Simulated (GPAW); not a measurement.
The calculation's input:

```
from ase.dft.bandgap import bandgap
from ase.io import read, write
from ase.units import Bohr, GPa
from gpaw import GPAW, PW
from gpaw.elf import elf_from_dft_calculation

atoms = read('POSCAR')

calc = GPAW(mode=PW(800),
            xc='PBE',
            kpts={'size': (12, 12, 7), 'gamma': True},
            occupations={'name': 'methfessel-paxton', 'order': 0, 'width': 0.028000000000000004},
            nbands=18,
            convergence={'density': 1e-05, 'energy': 1e-05},
            maxiter=150,
            txt='gpaw.txt')
atoms.calc = calc
energy = atoms.get_potential_energy()
forces = atoms.get_forces()
stress = atoms.get_stress()
calc.write('gs.gpw')
write('result.traj', atoms)
print(f'Energy: {energy:.6f} eV')
print('Forces (eV/A):')
print(forces.round(4))
print('Stress (GPa):', (stress / GPa).round(3))
print('Fermi level:', round(calc.get_fermi_level(), 4), 'eV')
print(f'Gap: {bandgap(calc)[0]:.4f} eV, direct: {bandgap(calc, direct=True)[0]:.4f} eV')

# fields on the real-space grid
write('density.cube', atoms, data=calc.get_pseudo_density() * Bohr**3)
write('potential.cube', atoms, data=calc.get_electrostatic_potential())
write('elf.cube', atoms, data=elf_from_dft_calculation(calc).data)
```

Command:

```sh
OMP_NUM_THREADS=1 python run.py
```

Below, planes, directions and counts refer to the conventional cell (a = 2.52 Å, b = 2.52 Å, c = 4.12 Å, α = 90.00°, β = 90.00°, γ = 120.00°).

Space group P6₃/mmc; computed pressure about 3 GPa in this cell.

Method: GPAW Kohn-Sham DFT of a periodic cell, PBE, GPAW PAW data sets (gpaw-data 1.2.1) (GPAW).

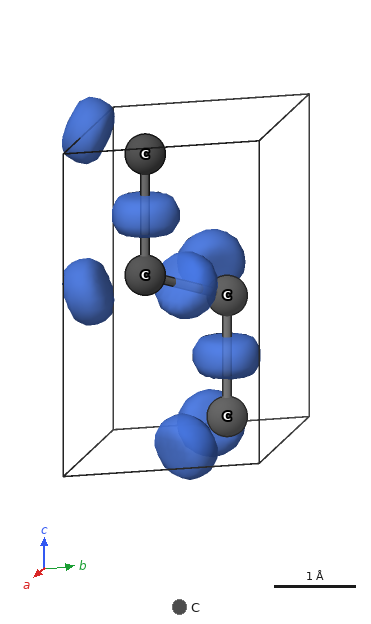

C. Isosurface of the electron localisation function at 0.8 (blue), seen slightly off an axis. Only the valence region is drawn (cores and ρ < 0.01 e/Å³ removed). Sticks mark near contacts.

Core electrons are frozen (PAW), and the valence fields are smoothed inside the atomic spheres.

Describe the localisation domains.

The ELF exceeds this value in eight regions between bonded C–C atoms (shared pairs), counted in one cell of 4 atoms. Any copies at cell faces, edges or corners count once. Profiles from the grid: C–C (1.54 Å): the ELF peaks at about 0.95 between the atoms, as expected for a covalent bond.

Timing: the PBE single point behind this (4 atoms in its input) took 44 s (wall time) on one thread of Arm Neoverse V1. The host was shared, so the time is rough.
